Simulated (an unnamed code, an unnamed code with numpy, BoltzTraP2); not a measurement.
# Carriers in AgBr, part 3 of 4

How do electrons and holes move in AgBr? Find the band edges, their curvature and the transport coefficients against doping.

unnamed code; DFT PBEsol+D3(BJ), scalar-relativistic, plane waves, PAW.

So far, gap on the ground-state mesh (eV): step 2 (a first look on a coarse mesh) 0.393; step 3 (rough relaxation) 0.529; step 4 (relaxing the structure) 0.518; step 5 (tight relaxation) 0.518; step 9 (effective masses) 0.518.

The database entry behind the starting cell lists a pressure of 9.0 GPa, so it need not match the best structure at ambient conditions.

**10. Boltzmann transport at constant relaxation time**

Boltzmann transport with one relaxation time: doping only moves the chemical potential, and τ drops out of the Seebeck and Hall coefficients.

This step: DFT PBEsol+D3(BJ), scalar-relativistic, plane waves, PAW (unnamed code with numpy post-processing).

Numbers from this step:

| Item | Value |
| --- | --- |
| hole density-of-states mass at 300 K | 2.72 m_e, all valleys |
| electron density-of-states mass at 300 K | 0.193 m_e, all valleys; rough where light |
| gap used | 0.5177 eV |

Rigid bands, constant relaxation time; rows that the mesh does not resolve are left out. Transport, by row:

```
T (K)  doping (cm^-3, + holes)  mu - E_VBM (eV)  S x (uV/K)  S y (uV/K)  S z (uV/K)  sigma/tau x (1/(Ω m s))  sigma/tau y (1/(Ω m s))  sigma/tau z (1/(Ω m s))  kappa_e/tau x (W/(m K s))  kappa_e/tau y (W/(m K s))  kappa_e/tau z (W/(m K s))  S² sigma/tau x (W/(m K² s))  S² sigma/tau y (W/(m K² s))  S² sigma/tau z (W/(m K² s))  R_H, B along z (cm³/C)  Lorenz number (1e-8 V²/K²)  conductivity mass (m_e)  minority/majority carriers  mean S with tau ~ 1/DOS (uV/K)
  300                 -1.00e21            1.821        -7.5        -7.1       -24.3                  8.44e19                  7.53e19                  7.26e19                    5.98e14                    5.38e14                    5.35e14                       4.75e9                       3.76e9                      4.27e10                -0.00595                         2.4                    0.364                    2.90e-32                            26.6
  300                 -3.00e20            1.213       -13.8        -6.1       -12.7                  3.16e19                  3.22e19                  2.69e19                    2.39e14                    2.30e14                    2.10e14                       5.99e9                       1.19e9                       4.31e9                 -0.0207                        2.49                    0.279                    1.60e-21                            -5.8
  300                  1.00e17           0.1817       889.1         910       916.2                  3.60e15                  3.44e15                  3.02e15                    2.42e10                    2.26e10                    1.53e10                       2.85e9                       2.85e9                       2.54e9                    47.7                        2.06                     0.84                     4.80e-5                           724.5
  300                  1.00e18           0.1221       691.2       712.2       718.3                  3.60e16                  3.44e16                  3.02e16                    2.31e11                    2.15e11                    1.44e11                      1.72e10                      1.75e10                      1.56e10                    4.78                        1.95                     0.84                     4.80e-7                           561.2
  300                  3.00e18           0.0937       596.9       617.7       623.6                  1.08e17                  1.03e17                  9.07e16                    6.92e11                    6.43e11                    4.32e11                      3.85e10                      3.94e10                      3.53e10                    1.59                        1.95                     0.84                     5.30e-8                           467.5
  300                  1.00e19           0.0623       494.2       514.6       519.8                  3.59e17                  3.44e17                  3.03e17                    2.29e12                    2.13e12                    1.44e12                      8.76e10                      9.12e10                      8.18e10                   0.477                        1.94                    0.841                     4.70e-9                           366.1
  300                  3.00e19           0.0332       402.3       421.6       424.9                  1.07e18                  1.03e18                  9.14e17                    6.73e12                    6.32e12                    4.33e12                      1.73e11                      1.83e11                      1.65e11                   0.158                        1.92                    0.842                    5.10e-10                             278
  300                  1.00e20         -1.00e-4       306.2       322.5       321.1                  3.48e18                  3.43e18                  3.08e18                    2.12e13                    2.04e13                    1.46e13                      3.26e11                      3.57e11                      3.18e11                  0.0468                        1.87                    0.846                    4.20e-11                           194.1
  300                  3.00e20          -0.0338       224.6       236.2       227.6                  1.00e19                  1.02e19                  9.30e18                    5.82e13                    5.82e13                    4.41e13                      5.06e11                      5.71e11                      4.82e11                  0.0153                        1.81                    0.857                    3.80e-12                           139.6
  300                  1.00e21          -0.0807       140.7       146.5       131.3                  3.13e19                  3.36e19                  2.94e19                    1.79e14                    1.89e14                    1.48e14                      6.19e11                      7.21e11                      5.07e11                 0.00451                        1.82                    0.897                    1.90e-13                            97.8
  600                 -3.00e20             1.21       -31.6       -28.4       -31.8                  3.20e19                  3.18e19                  2.77e19                    4.63e14                    4.55e14                    4.04e14                      3.20e10                      2.56e10                      2.79e10                 -0.0207                        2.41                    0.277                    1.30e-10                           -12.2
  600                 -1.00e20           0.8776       -59.2       -56.5         -58                  1.22e19                  1.28e19                  1.06e19                    1.69e14                    1.75e14                    1.48e14                      4.26e10                      4.09e10                      3.58e10                 -0.0624                         2.3                    0.237                     2.40e-7                             -31
  600                 -3.00e18           0.4899      -276.5        -274      -274.4                  4.18e17                  4.65e17                  3.79e17                    6.22e12                    6.76e12                    5.52e12                      3.19e10                      3.49e10                      2.86e10                   -2.04                        2.44                    0.204                       0.014                          -224.9
  600                 -1.00e18           0.4333      -330.5      -328.8      -329.7                  1.59e17                  1.77e17                  1.45e17                    5.90e12                    6.39e12                    5.14e12                      1.74e10                      1.92e10                      1.57e10                   -5.26                        6.04                        -                        0.12                          -307.4
  600                 -1.00e17           0.3831      -250.7      -252.6      -256.8                  7.16e16                  7.94e16                  6.48e16                    1.02e13                    1.11e13                    8.85e12                       4.50e9                       5.07e9                       4.27e9                   -10.1                        23.3                        -                        0.78                          -388.1
  600                  1.00e17           0.3698      -173.2      -176.7      -182.8                  6.11e16                  6.75e16                  5.51e16                    1.18e13                    1.28e13                    1.02e13                       1.83e9                       2.11e9                       1.84e9                   -10.6                        31.6                        -                        0.78                          -408.4
  600                  1.00e18           0.3214       309.3       305.6       291.8                  5.33e16                  5.79e16                  4.72e16                    1.34e13                    1.48e13                    1.18e13                       5.10e9                       5.40e9                       4.02e9                   -4.23                        42.1                        -                        0.12                          -475.3
  600                  3.00e18           0.2704       602.7       606.8       591.9                  9.94e16                  1.07e17                  8.70e16                    7.90e12                    8.79e12                    6.95e12                      3.61e10                      3.93e10                      3.05e10                   0.654                        13.4                     0.88                       0.017                          -459.5
  600                  1.00e19           0.2088       586.4       593.1       578.5                  3.05e17                  3.26e17                  2.66e17                    5.21e12                    5.66e12                    4.31e12                      1.05e11                      1.15e11                      8.91e10                   0.432                        2.82                    0.943                      0.0016                           -28.2
  600                  3.00e19           0.1517       500.6       507.4       492.8                  9.07e17                  9.71e17                  7.91e17                    9.54e12                    1.01e13                    7.46e12                      2.27e11                      2.50e11                      1.92e11                   0.152                         1.7                     0.95                     1.70e-4                           327.3
  600                  1.00e20           0.0882       398.7       405.2       390.3                  3.01e18                  3.23e18                  2.63e18                    2.94e13                    3.12e13                    2.29e13                      4.78e11                      5.30e11                      4.00e11                  0.0459                        1.57                    0.954                     1.50e-5                           321.3
  600                  3.00e20           0.0279       306.2       311.9       296.5                  8.92e18                  9.64e18                  7.79e18                    8.68e13                    9.29e13                    6.85e13                      8.37e11                      9.38e11                      6.85e11                  0.0153                        1.57                    0.962                     1.60e-6                           245.5
  600                  1.00e21          -0.0464       208.1       211.9         196                  2.88e19                  3.17e19                  2.48e19                    2.86e14                    3.12e14                    2.33e14                      1.25e12                      1.42e12                      9.54e11                 0.00456                        1.62                    0.991                     1.10e-7                           165.3
  900                 -3.00e20            1.202       -47.1       -43.3       -47.5                  3.18e19                  3.14e19                  2.76e19                    6.71e14                    6.58e14                    5.84e14                      7.06e10                      5.90e10                      6.21e10                 -0.0207                        2.34                    0.279                     7.80e-7                             -18
  900                 -1.00e20           0.8657       -86.7       -82.6       -85.5                  1.20e19                  1.26e19                  1.05e19                    2.39e14                    2.46e14                    2.09e14                      9.04e10                      8.57e10                      7.66e10                 -0.0625                         2.2                    0.241                     1.80e-4                           -48.2
  900                 -3.00e19           0.6539      -153.4      -149.3      -151.2                  3.89e18                  4.20e18                  3.46e18                    7.94e13                    8.40e13                    6.96e13                      9.16e10                      9.36e10                      7.90e10                  -0.206                        2.24                    0.222                       0.009                            -112
  900                 -1.00e19           0.5386      -205.2        -201      -204.4                  1.51e18                  1.64e18                  1.34e18                    5.87e13                    6.37e13                    4.98e13                      6.34e10                      6.64e10                      5.62e10                  -0.533                        4.26                        -                        0.11                          -182.4
  900                 -3.00e18            0.475      -188.4      -183.7      -192.7                  8.35e17                  9.15e17                  7.45e17                    8.05e13                    8.83e13                    6.71e13                      2.97e10                      3.09e10                      2.77e10                  -0.888                        10.5                        -                        0.48                          -234.1
  900                 -1.00e18           0.4547      -156.8      -151.7      -164.4                  7.03e17                  7.71e17                  6.25e17                    9.28e13                    1.02e14                    7.73e13                      1.73e10                      1.78e10                      1.69e10                   -0.99                        14.4                        -                        0.78                            -252
  900                 -1.00e17           0.4455      -135.9      -130.7      -145.3                  6.56e17                  7.20e17                  5.82e17                    9.87e13                    1.09e14                    8.23e13                      1.21e10                      1.23e10                      1.23e10                   -1.02                        16.4                        -                        0.98                          -260.2
  900                  1.00e17           0.4435      -130.6      -125.4      -140.5                  6.46e17                  7.09e17                  5.73e17                    1.00e14                    1.10e14                    8.34e13                      1.10e10                      1.12e10                      1.13e10                   -1.02                        16.9                        -                        0.98                            -262
  900                  1.00e18           0.4345      -104.6       -99.2      -116.3                  6.08e17                  6.67e17                  5.38e17                    1.06e14                    1.16e14                    8.83e13                       6.64e9                       6.56e9                       7.28e9                   -1.04                          19                        -                        0.78                          -270.2
  900                  3.00e18           0.4156       -33.8       -28.1       -49.9                  5.47e17                  6.01e17                  4.82e17                    1.17e14                    1.29e14                    9.81e13                       6.25e8                       4.75e8                       1.20e9                  -0.998                        23.4                        -                        0.49                          -287.4
  900                  1.00e19           0.3634       230.2       235.8       207.8                  5.24e17                  5.76e17                  4.51e17                    1.24e14                    1.37e14                    1.06e14                      2.77e10                      3.20e10                      1.95e10                  -0.473                        26.4                        -                        0.13                          -331.8
  900                  3.00e19           0.2875       458.6       462.5       444.3                  9.26e17                  1.02e18                  7.80e17                    8.00e13                    8.80e13                    6.92e13                      1.95e11                      2.18e11                      1.54e11                  0.0477                        9.66                    0.948                       0.019                          -349.7
  900                  1.00e20           0.1944         435       438.1       425.2                  2.79e18                  3.08e18                  2.34e18                    5.99e13                    6.58e13                    5.03e13                      5.29e11                      5.92e11                      4.22e11                  0.0419                        2.38                     1.03                      0.0018                           -79.4
  900                  3.00e20           0.1063       349.1       351.9       339.6                  8.25e18                  9.13e18                  6.88e18                    1.19e14                    1.31e14                    9.80e13                      1.01e12                      1.13e12                      7.94e11                   0.015                        1.59                     1.05                     1.90e-4                           208.8
  900                  1.00e21           0.0025       248.7       250.7       239.3                  2.69e19                  3.00e19                  2.22e19                    3.75e14                    4.17e14                    3.10e14                      1.67e12                      1.89e12                      1.27e12                  0.0045                        1.55                     1.07                     1.50e-5                           204.5
```

Mean of the diagonal. The Seebeck coefficient by p-type doping:

| p-type doping (cm^-3) | 300 K (μV/K) | 600 K (μV/K) | 900 K (μV/K) |
| --- | --- | --- | --- |
| 1.0e17 | 905 | -178 | -132 |
| 1.0e18 | 707 | 302 | -107 |
| 3.0e18 | 613 | 600 | -37.3 |
| 1.0e19 | 510 | 586 | 225 |
| 3.0e19 | 416 | 500 | 455 |
| 1.0e20 | 317 | 398 | 433 |
| 3.0e20 | 230 | 305 | 347 |
| 1.0e21 | 140 | 205 | 246 |

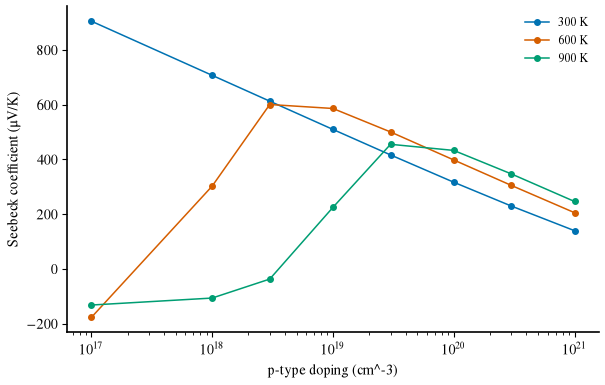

Seebeck coefficient against p-type doping.

The density of states has structure finer than the step of the table below, so its rows give means over 0.2 eV, whole bins alone (the curve runs from -1.5 to 2 eV). Peaks (eV: height): -1.46: 4.15, -0.74: 4.03, -0.24: 3.69.

Density of states against energy, zero at the valence-band maximum; means over each step:

| energy (eV) | density of states (states/eV/cell) |
| --- | --- |
| -1.4 | 3.95 |
| -1.2 | 3.71 |
| -1.0 | 3.39 |
| -0.8 | 3.71 |
| -0.6 | 3.81 |
| -0.4 | 3.70 |
| -0.2 | 3.19 |
| 0.0 | 0.517 |
| 0.2 | 0 |
| 0.4 | 0 |
| 0.6 | 0.0138 |
| 0.8 | 0.0316 |
| 1.0 | 0.0451 |
| 1.2 | 0.0638 |
| 1.4 | 0.0840 |
| 1.6 | 0.102 |
| 1.8 | 0.161 |

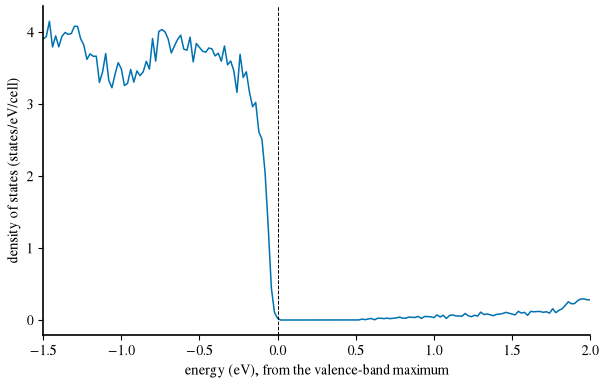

Density of states, plotted against energy.

The hot, lightly doped rows show conduction by both carriers. Its onset is set by the gap, which a semilocal level does not get right.

Settings: bands on 12×12×8 points, 1978 star functions (5 a point), sums on 60×60×42; no shift of the gap.

The thermal density-of-states mass of electrons, 0.19 mₑ, agrees with 0.19 mₑ from the curvature and the valley count.

Measured cost of this study's runs, whether or not they are used above (PBEsol+D3(BJ), AgBr, 4 atoms), all on 2 threads of Intel Xeon Platinum 8488C (Sapphire Rapids), shared host:

| program | run | k-mesh | cutoff | dense mesh | wall time |
| --- | --- | --- | --- | --- | --- |
| unnamed code | cell relaxation | 10×10×8 | 420 eV | – | 51 s |
| unnamed code | SCF, dense-mesh levels and bands, from a saved state | 10×10×8 | 420 eV | 12×12×8 | 20 s |
| BoltzTraP2 | BoltzTraP2 interpolation and integration | – | – | 12×12×8 | 4.6 s |

[end of part 3 of 4]

[Launcher and loader lines and one remark on files are left out of these logs.]

[Logs are printed without paths, hosts, clocks, repeated set-up lines and the standing remarks that a program may print on its own settings, such as how far it seeks lower states.]

[Hosts, paths, dates, database ids (printed as entryN), source tags and the programs' standing remarks are cut or masked in the printed files.]
